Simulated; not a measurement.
# CuTe: one candidate structure, part 2 of 3

Where does CuTe go from the start given, structure reported for this formula (Pmmn, No. 59)?

DFT r2SCAN, scalar-relativistic, plane waves, PAW.

## (3) Full relaxation

Contents of input.yaml:

```yaml
crystal:
  lattice:
    - [3.1, 0.0, 0.0]
    - [0.0, 4.02, 0.0]
    - [0.0, 0.0, 6.86]
  atoms:
    - { symbol: Cu, position: [0.0, 0.5, 0.449] }
    - { symbol: Cu, position: [0.5, 0.0, 0.551] }
    - { symbol: Te, position: [0.0, 0.0, 0.223] }
    - { symbol: Te, position: [0.5, 0.5, 0.777] }
basis:
  ecutwfc: 500
kpoints:
  mp_grid: { grid: [14, 12, 8] }
hamiltonian:
  xc: r2scan
scf:
  occupations: { method: gaussian, width: 0.1 }
output:
  forces: true
  stress: true
  eigenvalues: true
relax:
  adjacent_minimum: "off"
  f_tol: 0.01
  max_steps: 80
  cell: { stress_tol: 0.05 }
```

Run with:

```sh
$ dft run input.yaml --threads 1 --pin off --max-ram 2560MiB --backend cpu --events-out ev --progress --plain --runs-dir out
```

The log of the run:

```text
Warning: RAYON_NUM_THREADS=1 ignored (pool sized by the plan → 1); use --threads N
Engine: dft, aarch64-unknown-linux-gnu
Pseudopotentials: kind: paw
Pseudopotential: Cu, paw, valence charge 19, recommended cutoff 500 eV (meta_gga), Cu.paw
Pseudopotential: Te, paw, valence charge 16, recommended cutoff 500 eV (meta_gga), Te.paw
Functional definition: r2SCAN
  parameter k0 = 0.174
  parameter k1 = 0.065
  parameter a1 = 4.9479
  exchange = r2scan_x(k0 = k0, k1 = k1, a1 = a1)
  correlation = r2scan_c
Crystal: 4 atoms, lattice volume = 85.489 Å³
Basis set: ecut = 500 eV, 2197 PW (Γ), exchange–correlation on 96×120×216 points (64 copies of the dense FFT grid, shifted against one another)
Bands: 42, of which v1, the nominal top of the filled ones, is band 35 counted from 1 (34 counted from 0)
Symmetry: 8 space group operations
Space group: Pmmn (ITA 59), of the structure as read, at distance tolerance 4.4e-5 Å
k-points: 280 of 1344
Non-local potential: Cu, projectors of the file, l = 0: 3, l = 1: 2, l = 2: 3, l = 3: 1
Non-local potential: Te, projectors of the file, l = 0: 2, l = 1: 2, l = 2: 2, l = 3: 2
PAW form: soft (Blöchl's): semilocal exchange-correlation on the pseudo side does not see the compensation charge
PAW frozen core: Cu, regenerated for the run's functional (the file was generated under x = pbe(κ = 0.804, μ = 0.2195149727645171), c = pbe(β = 0.06672455060314922))
PAW frozen core: Te, regenerated for the run's functional (the file was generated under x = pbe(κ = 0.804, μ = 0.2195149727645171), c = pbe(β = 0.06672455060314922))
PAW one-centre angular grid: Cu, 590 points (default); XC on 160 Gauss nodes
PAW one-centre angular grid: Te, 590 points (default); XC on 160 Gauss nodes
Initial density: superposition of atomic densities (neutral atoms: chi_scale 0, normalization atom), corrected by the library's trained network
Initial wavefunctions: pseudopotential atomic-orbital guess
Functional: x = r2scan, c = r2scan; τ floored in thin density (d = 2e-4 eV/Å³)
SCF iter   1: F=—  HF=-27252.346329 eV  |F-HF|=—  |Δ(HF+E_count)|=         —  Δρ=2.42e-2  dr2=2.93e-1  dr2_τ=4.06e-3  ethr=1.77e-3  ⟨swp⟩=6.7  Hψ=47182  notcnv=0  defer=199
preconditioner: auto → LDOS  [metal: Δε(μ)=0.006 eV  Ē_g=9.461 eV  σ=0.100 eV  W_gap=0.03  n_scr=24 (ndim 8)  ℏωp=23.4 eV  f_vac=0.061  D(μ)=1.92/eV (n_scr^D=10)  β→1.0]
SCF iter   2: F=—  HF=-27252.424570 eV  |F-HF|=—  |Δ(HF+E_count)|=   7.82e-2  Δρ=2.35e-2  dr2=3.13e-1  dr2_τ=2.32e-3  ethr=4.19e-4  ⟨swp⟩=2.3  Hψ=25212  notcnv=0  defer=650
SCF iter   3: F=—  HF=-27252.321324 eV  |F-HF|=—  |Δ(HF+E_count)|=   1.03e-1  Δρ=2.42e-3  dr2=2.31e-2  dr2_τ=4.79e-4  ethr=4.19e-4  ⟨swp⟩=2.0  Hψ=16321  notcnv=0  defer=650
SCF iter   4: F=—  HF=-27252.317848 eV  |F-HF|=—  |Δ(HF+E_count)|=   3.48e-3  Δρ=1.29e-3  dr2=1.93e-3  dr2_τ=3.75e-5  ethr=3.30e-5  ⟨swp⟩=2.1  Hψ=17696  notcnv=0  defer=643
SCF iter   5: F=—  HF=-27252.317756 eV  |F-HF|=—  |Δ(HF+E_count)|=   9.22e-5  Δρ=3.45e-4  dr2=1.26e-4  dr2_τ=3.10e-6  ethr=2.76e-6  ⟨swp⟩=2.0  Hψ=15284  notcnv=0  defer=643
SCF iter   6: F=—  HF=-27252.317735 eV  |F-HF|=—  |Δ(HF+E_count)|=   2.08e-5  Δρ=1.79e-4  dr2=2.55e-5  dr2_τ=3.09e-7  ethr=1.79e-7  ⟨swp⟩=2.0  Hψ=18726  notcnv=0  defer=643
SCF iter   7: F=—  HF=-27252.317734 eV  |F-HF|=—  |Δ(HF+E_count)|=   1.34e-6  Δρ=2.25e-5  dr2=5.05e-7  dr2_τ=2.58e-8  ethr=3.64e-8  ⟨swp⟩=2.6  Hψ=17479  notcnv=0  defer=643
SCF iter   8: F=-27252.317734 eV  HF=-27252.317734 eV  |F-HF|=1.70e-8  |Δ(HF+E_count)|=   2.22e-7  Δρ=6.59e-6  dr2=2.45e-8  dr2_τ=1.06e-9  ethr=1.43e-10  ⟨swp⟩=10.4  Hψ=58322  notcnv=0
SCF 1 converged in 8 iterations: F = -27252.317734 eV  dr2 = 2.45e-8
relax step   1: F+E_penalty+E_count = -27252.31773381 eV  Δ(F+E_penalty+E_count) = +0.000e0 eV  max|allowed force component| = 2.700e-1 eV/Å  Δτ_max = 0.0000 Å  P = +4.074 GPa  Ω = 85.489 Å³  (8 SCF iters, dr2 threshold 1.00e-7 eV, accepted)
Crystal: 4 atoms, lattice volume = 93.995 Å³
Basis set: ecut = 500 eV, 2371 PW (Γ), exchange–correlation on 96×120×216 points (64 copies of the dense FFT grid, shifted against one another)
Initial density: handed on by an earlier stage of this run
Initial wavefunctions: those handed on with the density
iter 1 solved again at ethr=1.36e-4 eV; its pass at ethr=3.10e-3 eV (dr2=9.53e-2 eV) is discarded
SCF iter   1: F=—  HF=-27251.754585 eV  |F-HF|=—  |Δ(HF+E_count)|=         —  Δρ=1.18e-2  dr2=9.47e-2  dr2_τ=7.89e-1  ethr=1.36e-4  ⟨swp⟩=1.4  Hψ=65687  notcnv=0
preconditioner: auto → LDOS  [metal: Δε(μ)=0.003 eV  Ē_g=8.956 eV  σ=0.100 eV  W_gap=0.02  n_scr=24 (ndim 8)  ℏωp=22.3 eV  f_vac=0.132  D(μ)=2.08/eV (n_scr^D=12)  β→1.0]
SCF iter   2: F=—  HF=-27252.496490 eV  |F-HF|=—  |Δ(HF+E_count)|=   7.42e-1  Δρ=2.17e-2  dr2=2.86e-1  dr2_τ=1.46e-3  ethr=1.35e-4  ⟨swp⟩=3.2  Hψ=26436  notcnv=0  defer=4  recentre
SCF iter   3: F=—  HF=-27252.415831 eV  |F-HF|=—  |Δ(HF+E_count)|=   8.07e-2  Δρ=2.86e-3  dr2=8.56e-3  dr2_τ=1.56e-4  ethr=1.35e-4  ⟨swp⟩=2.2  Hψ=25157  notcnv=0  defer=623
SCF iter   4: F=—  HF=-27252.415206 eV  |F-HF|=—  |Δ(HF+E_count)|=   6.25e-4  Δρ=1.01e-3  dr2=1.38e-3  dr2_τ=2.40e-5  ethr=1.22e-5  ⟨swp⟩=2.5  Hψ=18250  notcnv=0  defer=627
SCF iter   5: F=—  HF=-27252.415468 eV  |F-HF|=—  |Δ(HF+E_count)|=   2.61e-4  Δρ=4.89e-4  dr2=2.87e-4  dr2_τ=6.09e-6  ethr=1.97e-6  ⟨swp⟩=2.2  Hψ=16345  notcnv=0  defer=627
SCF iter   6: F=—  HF=-27252.415428 eV  |F-HF|=—  |Δ(HF+E_count)|=   3.99e-5  Δρ=2.23e-4  dr2=3.04e-5  dr2_τ=4.42e-7  ethr=4.10e-7  ⟨swp⟩=2.0  Hψ=18670  notcnv=0  defer=627
SCF iter   7: F=—  HF=-27252.415428 eV  |F-HF|=—  |Δ(HF+E_count)|=   2.87e-7  Δρ=8.66e-5  dr2=5.70e-6  dr2_τ=7.60e-8  ethr=4.34e-8  ⟨swp⟩=2.8  Hψ=19623  notcnv=0  defer=627
SCF iter   8: F=-27252.415428 eV  HF=-27252.415428 eV  |F-HF|=1.35e-7  |Δ(HF+E_count)|=   4.47e-7  Δρ=1.57e-5  dr2=3.50e-7  dr2_τ=4.80e-9  ethr=5.71e-10  ⟨swp⟩=9.1  Hψ=62594  notcnv=0
SCF 2 converged in 8 iterations: F = -27252.415428 eV  dr2 = 3.50e-7
relax step   2: F+E_penalty+E_count = -27252.41542762 eV  Δ(F+E_penalty+E_count) = -9.769e-2 eV  max|allowed force component| = 1.940e-1 eV/Å  Δτ_max = 0.0703 Å  P = -0.683 GPa  Ω = 93.995 Å³  energy of the carried Pulay correction = -2.424e-3 eV  (8 SCF iters, dr2 threshold 4.00e-7 eV, accepted)
Crystal: 4 atoms, lattice volume = 95.320 Å³
Basis set: ecut = 500 eV, 2411 PW (Γ), exchange–correlation on 96×120×216 points (64 copies of the dense FFT grid, shifted against one another)
iter 1 solved again at ethr=8.33e-6 eV; its pass at ethr=3.10e-3 eV (dr2=5.83e-3 eV) is discarded
SCF iter   1: F=—  HF=-27252.312347 eV  |F-HF|=—  |Δ(HF+E_count)|=         —  Δρ=2.69e-3  dr2=5.86e-3  dr2_τ=1.54e-1  ethr=8.33e-6  ⟨swp⟩=2.0  Hψ=64917  notcnv=0
preconditioner: auto → LDOS  [metal: Δε(μ)=0.002 eV  Ē_g=8.975 eV  σ=0.100 eV  W_gap=0.01  n_scr=28 (ndim 8)  ℏωp=22.2 eV  f_vac=0.146  D(μ)=2.00/eV (n_scr^D=12)  β→1.0]
SCF iter   2: F=—  HF=-27252.430369 eV  |F-HF|=—  |Δ(HF+E_count)|=   1.18e-1  Δρ=2.48e-3  dr2=6.04e-3  dr2_τ=7.86e-5  ethr=8.33e-6  ⟨swp⟩=3.0  Hψ=25238  notcnv=0  defer=1
SCF iter   3: F=—  HF=-27252.428845 eV  |F-HF|=—  |Δ(HF+E_count)|=   1.52e-3  Δρ=8.95e-4  dr2=7.09e-4  dr2_τ=7.57e-6  ethr=8.33e-6  ⟨swp⟩=3.0  Hψ=21491  notcnv=0  defer=1
SCF iter   4: F=—  HF=-27252.428972 eV  |F-HF|=—  |Δ(HF+E_count)|=   1.27e-4  Δρ=1.11e-3  dr2=7.08e-4  dr2_τ=5.56e-6  ethr=1.01e-6  ⟨swp⟩=2.0  Hψ=20998  notcnv=0  defer=1
SCF iter   5: F=—  HF=-27252.428819 eV  |F-HF|=—  |Δ(HF+E_count)|=   1.53e-4  Δρ=1.94e-4  dr2=3.49e-5  dr2_τ=8.85e-7  ethr=1.01e-6  ⟨swp⟩=2.0  Hψ=15643  notcnv=0  defer=1
SCF iter   6: F=—  HF=-27252.428808 eV  |F-HF|=—  |Δ(HF+E_count)|=   1.09e-5  Δρ=8.53e-5  dr2=5.83e-6  dr2_τ=5.83e-8  ethr=4.99e-8  ⟨swp⟩=2.0  Hψ=20790  notcnv=0  defer=1
SCF iter   7: F=—  HF=-27252.428807 eV  |F-HF|=—  |Δ(HF+E_count)|=   7.17e-7  Δρ=3.90e-5  dr2=1.27e-6  dr2_τ=9.44e-9  ethr=8.32e-9  ⟨swp⟩=1.3  Hψ=14341  notcnv=0  defer=1
SCF iter   8: F=-27252.428807 eV  HF=-27252.428807 eV  |F-HF|=1.18e-7  |Δ(HF+E_count)|=   1.78e-7  Δρ=1.16e-5  dr2=1.02e-7  dr2_τ=1.13e-9  ethr=5.71e-10  ⟨swp⟩=6.0  Hψ=51466  notcnv=0
SCF 3 converged in 8 iterations: F = -27252.428807 eV  dr2 = 1.02e-7
relax step   3: F+E_penalty+E_count = -27252.42880712 eV  Δ(F+E_penalty+E_count) = -1.338e-2 eV  max|allowed force component| = 1.452e-1 eV/Å  Δτ_max = 0.0401 Å  P = -0.231 GPa  Ω = 95.320 Å³  energy of the carried Pulay correction = -2.780e-3 eV  (8 SCF iters, dr2 threshold 4.00e-7 eV, accepted)
[... 13 lines left out ...]
relax step   4: F+E_penalty+E_count = -27252.44271727 eV  Δ(F+E_penalty+E_count) = -1.391e-2 eV  max|allowed force component| = 4.981e-2 eV/Å  Δτ_max = 0.0777 Å  P = +0.154 GPa  Ω = 97.025 Å³  energy of the carried Pulay correction = -3.232e-3 eV  (8 SCF iters, dr2 threshold 4.00e-7 eV, accepted)
[... 12 lines left out ...]
relax step   5: F+E_penalty+E_count = -27252.44322748 eV  Δ(F+E_penalty+E_count) = -5.102e-4 eV  max|allowed force component| = 1.583e-2 eV/Å  Δτ_max = 0.0139 Å  P = -0.066 GPa  Ω = 96.577 Å³  energy of the carried Pulay correction = -3.114e-3 eV  (7 SCF iters, dr2 threshold 1.55e-7 eV, accepted)
[... 10 lines left out ...]
relax step   6: F+E_penalty+E_count = -27252.44329533 eV  Δ(F+E_penalty+E_count) = -6.786e-5 eV  max|allowed force component| = 3.225e-3 eV/Å  Δτ_max = 0.0002 Å  P = +0.023 GPa  Ω = 96.465 Å³  energy of the carried Pulay correction = -3.085e-3 eV  (5 SCF iters, dr2 threshold 3.19e-8 eV, accepted)
[... 13 lines left out ...]
relax step   7: F+E_penalty+E_count = -27252.44837495 eV  Δ(F+E_penalty+E_count) = -5.080e-3 eV  max|allowed force component| = 3.032e-3 eV/Å  Δτ_max = 0.0000 Å  P = +0.055 GPa  Ω = 96.465 Å³  stress off target by 7.34e-2 GPa  SCF on the basis re-selected at this cell (its energy is not comparable with the rows above)  (8 SCF iters)
[... 14 lines left out ...]
relax step   8: F+E_penalty+E_count = -27252.44834802 eV  Δ(F+E_penalty+E_count) = +2.692e-5 eV  max|allowed force component| = 1.055e-3 eV/Å  Δτ_max = 0.0036 Å  P = -0.002 GPa  Ω = 96.745 Å³  energy of the carried Pulay correction = -7.668e-5 eV  (8 SCF iters, dr2 threshold 1.35e-8 eV, accepted)
iter 1 solved again at ethr=2.10e-7 eV; its pass at ethr=3.10e-3 eV (dr2=1.47e-4 eV) is discarded
SCF iter   1: F=—  HF=-27252.448405 eV  |F-HF|=—  |Δ(HF+E_count)|=         —  Δρ=3.99e-5  dr2=3.71e-8  dr2_τ=1.01e-8  ethr=2.10e-7  ⟨swp⟩=3.4  Hψ=76532  notcnv=0
eigensolver tolerance schedule: the retry pair's looser diagonalisation over-reported the residual by 3956.03 of it (diagonalisation noise at 0.37 of the residual, at the tolerance the schedule requests for it); recorded, not acted on — ethr = c·dr2/N_el stays at c = 1.0e-1
preconditioner: auto → LDOS  [metal: Δε(μ)=0.007 eV  Ē_g=9.014 eV  σ=0.100 eV  W_gap=0.04  n_scr=30 (ndim 8)  ℏωp=22.0 eV  f_vac=0.159  D(μ)=1.62/eV (n_scr^D=6)  β→1.0]
SCF iter   2: F=—  HF=-27252.448424 eV  |F-HF|=—  |Δ(HF+E_count)|=   1.93e-5  Δρ=8.09e-6  dr2=8.27e-8  dr2_τ=2.63e-10  ethr=5.30e-11  ⟨swp⟩=3.0  Hψ=28214  notcnv=0
SCF iter   3: F=—  HF=-27252.448424 eV  |F-HF|=—  |Δ(HF+E_count)|=   1.46e-8  Δρ=1.53e-6  dr2=2.15e-9  dr2_τ=6.00e-11  ethr=5.30e-11  ⟨swp⟩=2.0  Hψ=15663  notcnv=0
SCF iter   4: F=—  HF=-27252.448424 eV  |F-HF|=—  |Δ(HF+E_count)|=   1.69e-9  Δρ=4.17e-6  dr2=9.54e-9  dr2_τ=5.62e-11  ethr=3.07e-12  ⟨swp⟩=2.0  Hψ=21568  notcnv=0
SCF iter   5: F=—  HF=-27252.448424 eV  |F-HF|=—  |Δ(HF+E_count)|=   2.36e-9  Δρ=4.93e-7  dr2=7.24e-10  dr2_τ=9.01e-12  ethr=3.07e-12  ⟨swp⟩=2.0  Hψ=21557  notcnv=0
SCF iter   6: F=-27252.448424 eV  HF=-27252.448424 eV  |F-HF|=3.64e-12  |Δ(HF+E_count)|=  1.71e-10  Δρ=1.18e-7  dr2=9.72e-12  dr2_τ=1.05e-12  ethr=1.00e-12  ⟨swp⟩=3.6  Hψ=47948  notcnv=0
SCF 9 converged in 6 iterations: F = -27252.448424 eV  dr2 = 9.72e-12
relax step   9: F+E_penalty+E_count = -27252.44842429 eV  Δ(F+E_penalty+E_count) = -7.626e-5 eV  max|allowed force component| = 1.050e-3 eV/Å  Δτ_max = 0.0000 Å  P = -0.002 GPa  Ω = 96.745 Å³  stress off target by 7.93e-3 GPa  SCF on the basis re-selected at this cell (its energy is not comparable with the rows above)  (6 SCF iters)
basis re-selected at this cell: Δ(F+E_penalty+E_count) = -7.626e-5 eV, ΔP = +0.001 GPa vs the last step (what re-selecting the basis moved, of the pressure what is left beyond the Pulay correction that the steps carried, after the strain that the cell walked since its last selection, with what the two solves' SCF thresholds leave and, on support functions, any second-order correction that the steps lacked; it is no measure of the basis error at this ecutwfc). This SCF's stress stands 7.93e-3 GPa from its target on what of the cell is left free (relax.cell.stress_tol is 5.00e-2 GPa) and its largest allowed force component is 1.05e-3 eV/Å (relax.f_tol is 1.00e-2 eV/Å): within both
SCF converged after 6 iterations
Free energy (F): -27252.448424 eV
Harris-Foulkes:  -27252.448424 eV  (|F-HF|=3.64e-12)
Internal energy: -27252.440300 eV  (E = F + TS)
E sigma→0 (E₀):  -27252.444362 eV
Entropy (-TS):   -0.008125 eV (-2.031 meV/atom)
Fermi energy:    9.626948 eV
--- Per-component energies (eV) ---
  E_band       = -1551.887680
  E_kinetic    = 959.648735
  E_local      = -17110.057622  (includes V_loc(G=0)·N_el)
  E_nonlocal   = 179.689494
  E_hartree    = 8319.168019
  E_xc         = -396.222280
  E_vxc        = -470.170507  (∫ρ·V_xc dr)
  E_paw        = -12737.685076  (= ΣΔE_a)
  E_vpaw       = -1780.758203  (= ΣTr[D̂ρ^β])
  E_aug_tail   = 0.000231  (compensation charges beyond the density's cutoff)
  E_vtau       = 31.424356  (kinetic-family band-sum trace: ∫τ·v_τ [+ j·A + Jᵃ·Aᵃ] dr)
  E_ewald      = -6466.949294
  E_core_change = -0.032505  (= ΣΔE_core)
  E_smearing   = -0.008125  (= −TS)
  E_closure    = 0.000000  (closes the sum)
  Σ components = -27252.448424   (vs F -27252.448424, Δ=0.00e0)
--- Forces (eV/Å), atoms counted from 1 ---
  atom   1  Cu     0.00000000     0.00000000    -0.00005127
  atom   2  Cu    -0.00000000     0.00000000     0.00005127
  atom   3  Te     0.00000000     0.00000000     0.00105008
  atom   4  Te    -0.00000000     0.00000000    -0.00105008
  max |Σ_I F_I| component: 0.00e0 eV/Å
--- Stress (GPa, compression-positive) ---
        0.002654       0.000000      -0.000000
        0.000000      -0.007929      -0.000000
       -0.000000      -0.000000       0.000230
  P = ⅓ Tr σ = -0.0017 GPa (-0.017 kbar)
--- Band table (eV; the first three rows and the last of 280) ---
  k-point 0: bands = ["-106.7543", "-106.7479", "-62.6321", "-62.6291", "-62.6236", "-62.5864", "-62.5421", "-62.5113", "-28.2543", "-28.2540", "-28.2065", "-28.2063", "-28.1950", "-28.1945", "-28.1379", "-28.1370", "-28.1282", "-28.1281", "-3.6156", "-2.6696", "3.2793", "5.2061", "5.4323", "5.9959", "6.3127", "6.5305", "6.6717", "6.6854", "7.0373", "7.4187", "7.8378", "7.9032", "8.6436", "10.2390", "10.4779", "12.1038", "12.3346", "13.2304", "14.5669", "15.2203", "16.4698", "17.7107"]
  k-point 1: bands = ["-106.7543", "-106.7479", "-62.6321", "-62.6291", "-62.6236", "-62.5864", "-62.5421", "-62.5113", "-28.2543", "-28.2540", "-28.2065", "-28.2063", "-28.1950", "-28.1945", "-28.1378", "-28.1370", "-28.1282", "-28.1281", "-3.5975", "-2.6995", "3.3547", "5.1691", "5.4277", "5.9958", "6.3119", "6.5288", "6.6789", "6.7011", "7.0374", "7.4187", "7.8524", "7.9032", "8.4685", "10.1887", "10.4976", "12.0689", "12.5627", "13.2550", "14.6650", "15.1552", "16.4945", "17.5691"]
  k-point 2: bands = ["-106.7543", "-106.7479", "-62.6321", "-62.6291", "-62.6236", "-62.5864", "-62.5421", "-62.5113", "-28.2543", "-28.2540", "-28.2065", "-28.2063", "-28.1950", "-28.1946", "-28.1378", "-28.1371", "-28.1282", "-28.1281", "-3.5486", "-2.7763", "3.5588", "5.0578", "5.4168", "5.9958", "6.3099", "6.5254", "6.6960", "6.7466", "7.0377", "7.4187", "7.8900", "7.9032", "8.0873", "10.0693", "10.5484", "11.9823", "13.0385", "13.3522", "14.9122", "15.0609", "16.5647", "17.3354"]
  k-point 279: bands = ["-106.7510", "-106.7510", "-62.6262", "-62.6262", "-62.6151", "-62.6151", "-62.5225", "-62.5225", "-28.2180", "-28.2180", "-28.2115", "-28.2115", "-28.2059", "-28.2059", "-28.1378", "-28.1378", "-28.1231", "-28.1231", "-1.0854", "-1.0854", "4.0542", "4.0542", "5.7144", "5.7144", "6.0531", "6.0531", "6.3113", "6.3113", "6.9061", "6.9061", "7.2756", "7.2756", "7.6684", "7.6684", "8.2531", "8.2531", "13.5939", "13.5939", "13.7218", "13.7218", "15.7233", "15.7233"]
--- Relaxed structure (7 steps of the walk, 7 accepted, 2 SCFs on fresh bases) ---
  F+E_penalty+E_count = -27252.44842429 eV   max|allowed force component| = 1.050e-3 eV/Å   (the final SCF, on the basis selected at the relaxed cell)
  cell:  # Å, volume = 96.7452 Å³
    - [3.34800034382299, 0.0, 0.0]
    - [0.0, 3.9502573481522822, 0.0]
    - [0.0, 0.0, 7.315071219407148]
  atoms:
    - { symbol: Cu, position: [8.251211959320314e-36, 0.49999999999999994, 0.4720507288722082] }
    - { symbol: Cu, position: [0.49999999999999994, 0.0, 0.5279492711277919] }
    - { symbol: Te, position: [-3.397557865602482e-36, 0.0, 0.24304626324319895] }
    - { symbol: Te, position: [0.49999999999999994, 0.49999999999999994, 0.7569537367568011] }
```

Wall time 23 min (1 thread of Arm Neoverse V1, shared host); peak memory 1.3 GiB.

Step by step:

| step | energy from step 1 (eV/cell) | largest force component (eV/Å) | pressure (GPa) | volume (Å³) |
| --- | --- | --- | --- | --- |
| 1 | 0.0000 | 0.2700 | 4.07 | 85.49 |
| 2 | -0.0977 | 0.1940 | -0.68 | 94.00 |
| 3 | -0.1111 | 0.1452 | -0.23 | 95.32 |
| 4 | -0.1250 | 0.0498 | 0.15 | 97.02 |
| 5 | -0.1255 | 0.0158 | -0.07 | 96.58 |
| 6 | -0.1256 | 0.0032 | 0.02 | 96.46 |
| 7 | -0.1306 | 0.0030 | 0.06 | 96.46 |
| 8 | -0.1306 | 0.0011 | 0.00 | 96.75 |
| 9 | -0.1307 | 0.0010 | 0.00 | 96.75 |

Step 1 is the start. Steps 7, 9 each repeat the geometry before them on a plane-wave basis chosen anew, so the energy can jump there without any move.

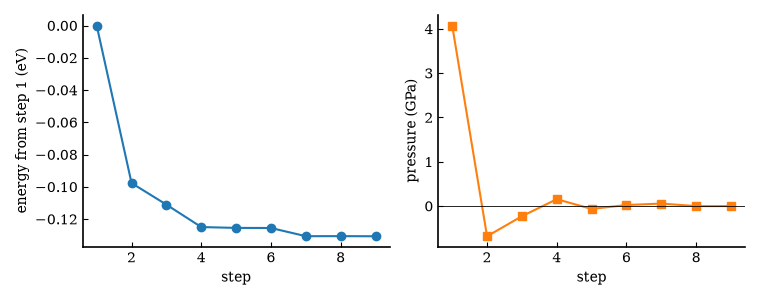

Energy and pressure along the relaxation.

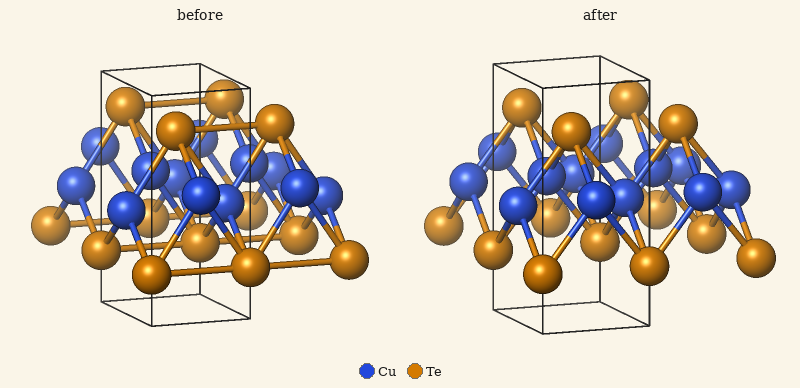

The structure before (left) and after (right) the relaxation, drawn at the same scale.

|  | before | after | change |
| --- | --- | --- | --- |
| a (Å) | 3.100 | 3.348 | +8.0 % |
| b (Å) | 4.020 | 3.950 | -1.7 % |
| c (Å) | 6.860 | 7.315 | +6.6 % |
| volume (Å³/atom) | 21.37 | 24.19 | +13.2 % |
| shortest distance (Å) | 2.538 | 2.590 | +2.0 % |
| space group (0.01 Å) | Pmmn | Pmmn | same |

The run keeps the 8 symmetry operations of the start, so it could not have lowered the symmetry.

(Part 2 of 3 ends here.)
